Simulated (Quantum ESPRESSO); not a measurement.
**Collinear magnetic orders of MnFeAs with Quantum ESPRESSO**

Aim: find out which collinear order of MnFeAs costs least.

Program: Quantum ESPRESSO 7.5. Level of theory: PBEsol; plane waves with GBRV 1.5 PBEsol potentials, no spin-orbit coupling. Results are calculated unless marked as measured.

## (1) Set-up

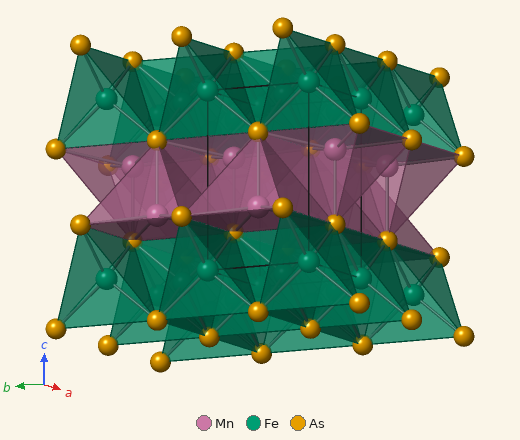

Start, viewed from a free direction; manganese pink, iron teal, arsenic orange. 2×2×1 cells are drawn. Some periodic images of atoms are drawn too.

The cell comes from the Crystallography Open Database.

## (2) Start 1: ferro ++++

The signs are those of the starting moments on the seeded atoms, the atoms that are given a moment.

pw.in reads:

```
&CONTROL
  calculation = 'scf'
  prefix = 'pwscf'
  outdir = './tmp'
  pseudo_dir = './pseudo'
  disk_io = 'nowf'
/
&SYSTEM
  ibrav = 0
  celldm(1) = 8
  nat = 6
  ntyp = 3
  ecutwfc = 40
  ecutrho = 280
  nbnd = 53
  occupations = 'smearing'
  smearing = 'fd'
  degauss = 0.00734986
  nspin = 2
  starting_magnetization(1) = 0.2333
  starting_magnetization(2) = 0.175
  starting_magnetization(3) = 0
/
&ELECTRONS
  conv_thr = 1.2d-08
  electron_maxstep = 150
  mixing_beta = 0.3
/
ATOMIC_SPECIES
Mn     54.9380 mn_pbesol_v1.5.uspp.F.UPF
Fe     55.8450 fe_pbesol_v1.5.uspp.F.UPF
As     74.9216 as_pbesol_v1.uspp.F.UPF
CELL_PARAMETERS alat
   0.8841319889827    0.0000000000000    0.0000000000000
   0.0000000000000    0.8841319889827    0.0000000000000
   0.0000000000000    0.0000000000000    1.4160426499118
ATOMIC_POSITIONS crystal
Mn      0.0000000000    0.5000000000    0.3293000000
Mn      0.5000000000    0.0000000000    0.6707000000
Fe      0.0000000000    0.0000000000    0.0000000000
Fe      0.5000000000    0.5000000000    0.0000000000
As      0.0000000000    0.5000000000    0.7460000000
As      0.5000000000    0.0000000000    0.2540000000
K_POINTS automatic
8 8 4 0 0 0
```

Launch:

```console
$ OMP_NUM_THREADS=1 mpirun -n 4 pw.x -nk 4 -in pw.in > pw.out
```

What it wrote:

```text
Program PWSCF v.7.5 starts

     Message from routine setup:
     using ibrav=0 with symmetry is DISCOURAGED, use correct ibrav instead

     K-points division:     npool     =       4
     Subspace diagonalization in iterative solution of the eigenvalue problem:

     G-vector sticks info
     --------------------
     sticks:   dense  smooth     PW     G-vecs:    dense   smooth      PW
     Sum        1109     641    193                44833    19373    3281

     Using Slab Decomposition

     bravais-lattice index     =            0
     lattice parameter (alat)  =       8.0000  a.u.
     unit-cell volume          =     566.7356 (a.u.)^3
     number of atoms/cell      =            6
     number of atomic types    =            3
     number of electrons       =        72.00
     number of Kohn-Sham states=           53
     kinetic-energy cutoff     =      40.0000  Ry
     charge density cutoff     =     280.0000  Ry
     scf convergence threshold =      1.2E-08
     mixing beta               =       0.3000
     number of iterations used =            8  plain     mixing
     Exchange-correlation= SLA  PW   PSX  PSC
                           (   1   4  10   8   0   0   0)

     celldm(1)=   8.000000  celldm(2)=   0.000000  celldm(3)=   0.000000
     celldm(4)=   0.000000  celldm(5)=   0.000000  celldm(6)=   0.000000

     crystal axes: (cart. coord. in units of alat)
               a(1) = (   0.884132   0.000000   0.000000 )
               a(2) = (   0.000000   0.884132   0.000000 )
               a(3) = (   0.000000   0.000000   1.416043 )

     reciprocal axes: (cart. coord. in units 2 pi/alat)
               b(1) = (  1.131053  0.000000  0.000000 )
               b(2) = (  0.000000  1.131053  0.000000 )
               b(3) = (  0.000000  0.000000  0.706193 )

     PseudoPot. # 1 for Mn read from file:
     mn_pbesol_v1.5.uspp.F.UPF
     Pseudo is Ultrasoft + core correction, Zval = 15.0
     Generated by new atomic code, or converted to UPF format
     Using radial grid of  859 points,  6 beta functions with:
                l(1) =   0
                l(2) =   0
                l(3) =   1
                l(4) =   1
                l(5) =   2
                l(6) =   2
     Q(r) pseudized with  8 coefficients,  rinner =    0.950   0.950   0.950
                                                       0.950   0.950

     PseudoPot. # 2 for Fe read from file:
     fe_pbesol_v1.5.uspp.F.UPF
     Pseudo is Ultrasoft + core correction, Zval = 16.0
     Generated by new atomic code, or converted to UPF format
     Using radial grid of  861 points,  6 beta functions with:
                l(1) =   0
                l(2) =   0
                l(3) =   1
                l(4) =   1
                l(5) =   2
                l(6) =   2
     Q(r) pseudized with  8 coefficients,  rinner =    1.000   1.000   1.000
                                                       1.000   1.000

     PseudoPot. # 3 for As read from file:
     as_pbesol_v1.uspp.F.UPF
     Pseudo is Ultrasoft + core correction, Zval =  5.0
     Generated by new atomic code, or converted to UPF format
     Using radial grid of  875 points,  6 beta functions with:
                l(1) =   0
                l(2) =   0
                l(3) =   1
                l(4) =   1
                l(5) =   2
                l(6) =   2
     Q(r) pseudized with  8 coefficients,  rinner =    1.300   1.300   1.300
                                                       1.300   1.300

     atomic species   valence    mass     pseudopotential
     Mn               15.00    54.93800     Mn( 1.00)
     Fe               16.00    55.84500     Fe( 1.00)
     As                5.00    74.92160     As( 1.00)

     Starting magnetic structure
     atomic species   magnetization
     Mn              0.233
     Fe              0.175
     As              0.000

     16 Sym. Ops., with inversion, found ( 8 have fractional translation)

   Cartesian axes

     site n.     atom                  positions (alat units)
         1        Mn     tau(   1) = (   0.0000000   0.4420660   0.4663028  )
         2        Mn     tau(   2) = (   0.4420660   0.0000000   0.9497398  )
         3        Fe     tau(   3) = (   0.0000000   0.0000000   0.0000000  )
         4        Fe     tau(   4) = (   0.4420660   0.4420660   0.0000000  )
         5        As     tau(   5) = (   0.0000000   0.4420660   1.0563678  )
         6        As     tau(   6) = (   0.4420660   0.0000000   0.3596748  )

     number of k points=    45  Fermi-Dirac smearing, width (Ry)=  0.0073
                       cart. coord. in units 2pi/alat
        k(    1) = (   0.0000000   0.0000000   0.0000000), wk =   0.0039062
        k(    2) = (   0.0000000   0.0000000   0.1765484), wk =   0.0078125
        k(    3) = (   0.0000000   0.0000000  -0.3530967), wk =   0.0039062
        k(    4) = (   0.0000000   0.1413816   0.0000000), wk =   0.0156250
        k(    5) = (   0.0000000   0.1413816   0.1765484), wk =   0.0312500
        [... 40 further k-points ...]

     Dense  grid:    44833 G-vectors     FFT dimensions: (  40,  40,  64)

     Smooth grid:    19373 G-vectors     FFT dimensions: (  30,  30,  45)

     Check: negative core charge=   -0.000036
     Generating pointlists ...
     new r_m :   0.2434 (alat units)  1.9472 (a.u.) for type    1
     new r_m :   0.2351 (alat units)  1.8807 (a.u.) for type    2
     new r_m :   0.2351 (alat units)  1.8807 (a.u.) for type    3

     Initial potential from superposition of free atoms

     starting charge      68.9994, renormalised to      72.0000
     Starting wfcs are   60 randomized atomic wfcs

     Self-consistent Calculation

     iteration #  1     ecut=    40.00 Ry     beta= 0.30
     Davidson diagonalization with overlap
     ethr =  1.00E-02,  avg # of iterations =  3.2

     total energy              =    -988.40737223 Ry
     estimated scf accuracy    <      36.34871609 Ry

     total magnetization       =     2.65 Bohr mag/cell
     absolute magnetization    =     2.78 Bohr mag/cell

     iteration #  2     ecut=    40.00 Ry     beta= 0.30
     Davidson diagonalization with overlap
     ethr =  1.00E-02,  avg # of iterations =  3.2

     total energy              =    -998.04295505 Ry
     estimated scf accuracy    <     163.45337072 Ry

     total magnetization       =     0.46 Bohr mag/cell
     absolute magnetization    =     0.63 Bohr mag/cell

     iteration #  3     ecut=    40.00 Ry     beta= 0.30
     Davidson diagonalization with overlap
     ethr =  1.00E-02,  avg # of iterations =  4.0

     total energy              =   -1000.60906927 Ry
     estimated scf accuracy    <      20.58885116 Ry

     total magnetization       =     5.72 Bohr mag/cell
     absolute magnetization    =     5.93 Bohr mag/cell

     [... further iterations left out ...]

     iteration # 17     ecut=    40.00 Ry     beta= 0.30
     Davidson diagonalization with overlap
     ethr =  2.02E-08,  avg # of iterations =  3.5

     total energy              =   -1002.56567327 Ry
     estimated scf accuracy    <       0.00000942 Ry

     total magnetization       =     8.23 Bohr mag/cell
     absolute magnetization    =     8.84 Bohr mag/cell

     iteration # 18     ecut=    40.00 Ry     beta= 0.30
     Davidson diagonalization with overlap
     ethr =  1.31E-08,  avg # of iterations =  1.2

     total energy              =   -1002.56567387 Ry
     estimated scf accuracy    <       0.00000040 Ry

     total magnetization       =     8.23 Bohr mag/cell
     absolute magnetization    =     8.85 Bohr mag/cell

     iteration # 19     ecut=    40.00 Ry     beta= 0.30
     Davidson diagonalization with overlap
     ethr =  5.60E-10,  avg # of iterations =  5.0

     total energy              =   -1002.56567423 Ry
     estimated scf accuracy    <       0.00000002 Ry

     total magnetization       =     8.23 Bohr mag/cell
     absolute magnetization    =     8.84 Bohr mag/cell

     iteration # 20     ecut=    40.00 Ry     beta= 0.30
     Davidson diagonalization with overlap
     ethr =  2.28E-11,  avg # of iterations =  3.4

     Magnetic moment per site  (integrated on atomic sphere of radius R)
     atom   1 (R=0.243)  charge= 13.1982  magn=  3.1987
     atom   2 (R=0.243)  charge= 13.1982  magn=  3.1987
     atom   3 (R=0.235)  charge= 14.3746  magn=  0.8792
     atom   4 (R=0.235)  charge= 14.3746  magn=  0.8792
     atom   5 (R=0.235)  charge=  2.6510  magn= -0.0687
     atom   6 (R=0.235)  charge=  2.6510  magn= -0.0687

     End of self-consistent calculation

     [... lines left out ...]
     the Fermi energy is    14.2514 ev

!    total energy              =   -1002.56567424 Ry
     estimated scf accuracy    <          3.6E-09 Ry
     smearing contrib. (-TS)   =      -0.01271745 Ry
     internal energy E=F+TS    =   -1002.55295680 Ry

     The total energy is F=E-TS. E is the sum of the following terms:
     one-electron contribution =    -579.35494459 Ry
     hartree contribution      =     324.58281492 Ry
     xc contribution           =    -173.41421998 Ry
     ewald contribution        =    -574.36660714 Ry

     total magnetization       =     8.23 Bohr mag/cell
     absolute magnetization    =     8.84 Bohr mag/cell

     convergence has been achieved in  20 iterations

=------------------------------------------------------------------------------=
   JOB DONE.
=------------------------------------------------------------------------------=
```

Run time: 2.2 min. Hardware: 4 MPI ranks of Intel Xeon Platinum 8259CL at 2.50GHz (Skylake/Cascade Lake), shared host; peak memory 0.65 GiB; 8.9 min of CPU time.

Spin moment in the atom's sphere by atom:

```tsv
atom	spin moment in the atom's sphere (μB)
Mn1	3.20
Mn2	3.20
Fe3	0.88
Fe4	0.88
As5	-0.07
As6	-0.07
```

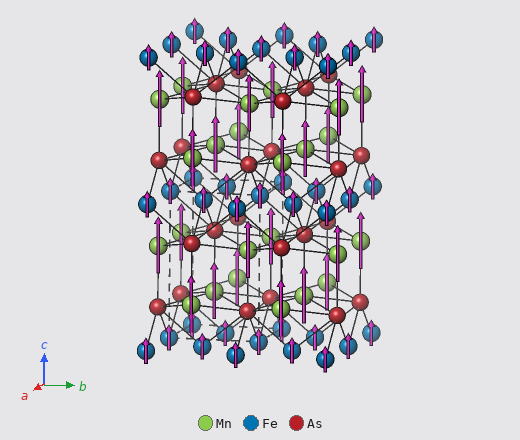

Spin moment in the atom's sphere as arrows, the longest 3.20 μB. Up and down stand for the sign. Arrows give size and sign along the axis of quantisation, drawn up and down the page. Each arrow also spans its atom, so small moments look longer than they are. 2×2×2 cells are drawn. Some periodic images of atoms are drawn too.

Read from the output:

- smearing term TS: 0.1730 eV
- magnetization: 8.232 μB
- absolute magnetization: 8.845 μB
- final state: ferromagnetic

## (3) Run 2, typed as antiferro +−+−

pw.in reads:

```
&CONTROL
  calculation = 'scf'
  prefix = 'pwscf'
  outdir = './tmp'
  pseudo_dir = './pseudo'
  disk_io = 'nowf'
/
&SYSTEM
  ibrav = 0
  celldm(1) = 8
  nat = 6
  ntyp = 5
  ecutwfc = 40
  ecutrho = 280
  nbnd = 47
  occupations = 'smearing'
  smearing = 'fd'
  degauss = 0.00734986
  nspin = 2
  starting_magnetization(1) = 0.2333
  starting_magnetization(2) = -0.2333
  starting_magnetization(3) = 0.175
  starting_magnetization(4) = -0.175
  starting_magnetization(5) = 0
/
&ELECTRONS
  conv_thr = 1.2d-08
  electron_maxstep = 150
  mixing_beta = 0.3
/
ATOMIC_SPECIES
Mn1    54.9380 mn_pbesol_v1.5.uspp.F.UPF
Mn2    54.9380 mn_pbesol_v1.5.uspp.F.UPF
Fe1    55.8450 fe_pbesol_v1.5.uspp.F.UPF
Fe2    55.8450 fe_pbesol_v1.5.uspp.F.UPF
As     74.9216 as_pbesol_v1.uspp.F.UPF
CELL_PARAMETERS alat
   0.8841319889827    0.0000000000000    0.0000000000000
   0.0000000000000    0.8841319889827    0.0000000000000
   0.0000000000000    0.0000000000000    1.4160426499118
ATOMIC_POSITIONS crystal
Mn1     0.0000000000    0.5000000000    0.3293000000
Mn2     0.5000000000    0.0000000000    0.6707000000
Fe1     0.0000000000    0.0000000000    0.0000000000
Fe2     0.5000000000    0.5000000000    0.0000000000
As      0.0000000000    0.5000000000    0.7460000000
As      0.5000000000    0.0000000000    0.2540000000
K_POINTS automatic
8 8 4 0 0 0
```

What it wrote:

```text
[banner, memory and clock lines left out]
Program PWSCF v.7.5 starts

     Message from routine setup:
     using ibrav=0 with symmetry is DISCOURAGED, use correct ibrav instead

     bravais-lattice index     =            0
     lattice parameter (alat)  =       8.0000  a.u.
     unit-cell volume          =     566.7356 (a.u.)^3
     number of atoms/cell      =            6
     number of atomic types    =            5
     number of electrons       =        72.00
     number of Kohn-Sham states=           47
     kinetic-energy cutoff     =      40.0000  Ry
     charge density cutoff     =     280.0000  Ry
     scf convergence threshold =      1.2E-08
     mixing beta               =       0.3000
     number of iterations used =            8  plain     mixing
     Exchange-correlation= SLA  PW   PSX  PSC
                           (   1   4  10   8   0   0   0)

     celldm(1)=   8.000000  celldm(2)=   0.000000  celldm(3)=   0.000000
     celldm(4)=   0.000000  celldm(5)=   0.000000  celldm(6)=   0.000000

     crystal axes: (cart. coord. in units of alat)
               a(1) = (   0.884132   0.000000   0.000000 )
               a(2) = (   0.000000   0.884132   0.000000 )
               a(3) = (   0.000000   0.000000   1.416043 )

     reciprocal axes: (cart. coord. in units 2 pi/alat)
               b(1) = (  1.131053  0.000000  0.000000 )
               b(2) = (  0.000000  1.131053  0.000000 )
               b(3) = (  0.000000  0.000000  0.706193 )

     PseudoPot. # 1 for Mn read from file:
     mn_pbesol_v1.5.uspp.F.UPF
     Pseudo is Ultrasoft + core correction, Zval = 15.0

     PseudoPot. # 2 for Mn read from file:
     mn_pbesol_v1.5.uspp.F.UPF
     Pseudo is Ultrasoft + core correction, Zval = 15.0

     PseudoPot. # 3 for Fe read from file:
     fe_pbesol_v1.5.uspp.F.UPF
     Pseudo is Ultrasoft + core correction, Zval = 16.0

     PseudoPot. # 4 for Fe read from file:
     fe_pbesol_v1.5.uspp.F.UPF
     Pseudo is Ultrasoft + core correction, Zval = 16.0

     PseudoPot. # 5 for As read from file:
     as_pbesol_v1.uspp.F.UPF
     Pseudo is Ultrasoft + core correction, Zval =  5.0

     atomic species   valence    mass     pseudopotential
     Mn1              15.00    54.93800     Mn( 1.00)
     Mn2              15.00    54.93800     Mn( 1.00)
     Fe1              16.00    55.84500     Fe( 1.00)
     Fe2              16.00    55.84500     Fe( 1.00)
     As                5.00    74.92160     As( 1.00)

     Starting magnetic structure
     atomic species   magnetization
     Mn1             0.233
     Mn2            -0.233
     Fe1             0.175
     Fe2            -0.175
     As              0.000

      4 Sym. Ops. (no inversion) found

   Cartesian axes

     site n.     atom                  positions (alat units)
         1        Mn1    tau(   1) = (   0.0000000   0.4420660   0.4663028  )
         2        Mn2    tau(   2) = (   0.4420660   0.0000000   0.9497398  )
         3        Fe1    tau(   3) = (   0.0000000   0.0000000   0.0000000  )
         4        Fe2    tau(   4) = (   0.4420660   0.4420660   0.0000000  )
         5        As     tau(   5) = (   0.0000000   0.4420660   1.0563678  )
         6        As     tau(   6) = (   0.4420660   0.0000000   0.3596748  )

     number of k points=    75  Fermi-Dirac smearing, width (Ry)=  0.0073
                       cart. coord. in units 2pi/alat
        k(    1) = (   0.0000000   0.0000000   0.0000000), wk =   0.0039062
        k(    2) = (   0.0000000   0.0000000   0.1765484), wk =   0.0078125
        k(    3) = (   0.0000000   0.0000000  -0.3530967), wk =   0.0039062
        k(    4) = (   0.0000000   0.1413816   0.0000000), wk =   0.0078125
        k(    5) = (   0.0000000   0.1413816   0.1765484), wk =   0.0156250
        [... 70 further k-points ...]

     Dense  grid:    44833 G-vectors     FFT dimensions: (  40,  40,  64)

     Smooth grid:    19373 G-vectors     FFT dimensions: (  30,  30,  45)

     Check: negative core charge=   -0.000036
     Generating pointlists ...
     new r_m :   0.2434 (alat units)  1.9472 (a.u.) for type    1
     new r_m :   0.2434 (alat units)  1.9472 (a.u.) for type    2
     new r_m :   0.2351 (alat units)  1.8807 (a.u.) for type    3
     new r_m :   0.2351 (alat units)  1.8807 (a.u.) for type    4
     new r_m :   0.2351 (alat units)  1.8807 (a.u.) for type    5

     Initial potential from superposition of free atoms

     starting charge      68.9994, renormalised to      72.0000
     Starting wfcs are   60 randomized atomic wfcs

     Self-consistent Calculation

     iteration #  1     ecut=    40.00 Ry     beta= 0.30
     Davidson diagonalization with overlap
     ethr =  1.00E-02,  avg # of iterations =  3.0

     total energy              =    -988.64828910 Ry
     estimated scf accuracy    <      35.84103398 Ry

     total magnetization       =    -0.00 Bohr mag/cell
     absolute magnetization    =     2.88 Bohr mag/cell

     iteration #  2     ecut=    40.00 Ry     beta= 0.30
     Davidson diagonalization with overlap
     ethr =  1.00E-02,  avg # of iterations =  4.4

     total energy              =    -998.04085671 Ry
     estimated scf accuracy    <     162.20696476 Ry

     total magnetization       =     0.00 Bohr mag/cell
     absolute magnetization    =     0.60 Bohr mag/cell

     [... further iterations left out ...]

     iteration # 27     ecut=    40.00 Ry     beta= 0.30
     Davidson diagonalization with overlap
     ethr =  2.92E-10,  avg # of iterations =  3.5

     total energy              =   -1002.56824381 Ry
     estimated scf accuracy    <       0.00000006 Ry

     total magnetization       =    -0.00 Bohr mag/cell
     absolute magnetization    =     8.33 Bohr mag/cell

     iteration # 28     ecut=    40.00 Ry     beta= 0.30
     Davidson diagonalization with overlap
     ethr =  8.17E-11,  avg # of iterations =  4.2

     Magnetic moment per site  (integrated on atomic sphere of radius R)
     atom   1 (R=0.243)  charge= 13.1810  magn=  3.2570
     atom   2 (R=0.243)  charge= 13.1810  magn= -3.2571
     atom   3 (R=0.235)  charge= 14.3776  magn=  0.5400
     atom   4 (R=0.235)  charge= 14.3776  magn= -0.5403
     atom   5 (R=0.235)  charge=  2.6592  magn= -0.0056
     atom   6 (R=0.235)  charge=  2.6592  magn=  0.0056

     End of self-consistent calculation

     Number of k-points >= 100: set verbosity='high' to print the bands.

     the Fermi energy is    14.3744 ev

!    total energy              =   -1002.56824468 Ry
     estimated scf accuracy    <          5.4E-09 Ry
     smearing contrib. (-TS)   =      -0.01631271 Ry
     internal energy E=F+TS    =   -1002.55193197 Ry

     The total energy is F=E-TS. E is the sum of the following terms:
     one-electron contribution =    -579.13999672 Ry
     hartree contribution      =     324.34453704 Ry
     xc contribution           =    -173.38986514 Ry
     ewald contribution        =    -574.36660714 Ry

     total magnetization       =    -0.00 Bohr mag/cell
     absolute magnetization    =     8.34 Bohr mag/cell

     convergence has been achieved in  28 iterations
```

Run time: 5.7 min. Hardware: 4 MPI ranks; peak memory 0.76 GiB; 23 min of CPU time.

Spin moment in the atom's sphere by atom:

```tsv
atom	spin moment in the atom's sphere (μB)
Mn1	3.26
Mn2	-3.26
Fe3	0.54
Fe4	-0.54
As5	-0.01
As6	0.01
```

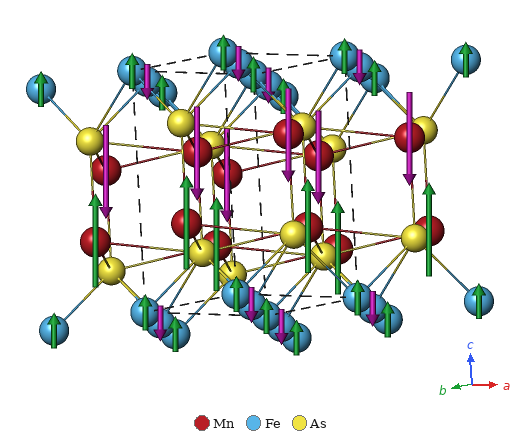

Spin moment in the atom's sphere as arrows, the longest 3.26 μB. Up and down stand for the sign. Arrows give size and sign along the axis of quantisation, drawn up and down the page. Each arrow also spans its atom, so small moments look longer than they are. The two directions have two colours. 2×2×1 cells are drawn. Some periodic images of atoms are drawn too.

Read from the output:

| Quantity | Value |
| --- | --- |
| smearing term TS | 0.2219 eV |
| magnetization | 0 μB |
| absolute magnetization | 8.338 μB |
| final state | antiferromagnetic |

[end of part 1 of 2]

[Logs and program files are shortened in this print: banners, set-up blocks, solver, clock and traceback lines can be left out without a mark of their own.]

[Logs are printed without paths, hosts, clocks, repeated set-up lines and the standing remarks that a program may print on its own settings, such as how far it seeks lower states.]

[Hosts, paths, dates, database ids (printed as entryN), source tags and the programs' standing remarks are cut or masked in the printed files.]

[Where a cell is said to come from a database of computed structures, the database is the Materials Project.]
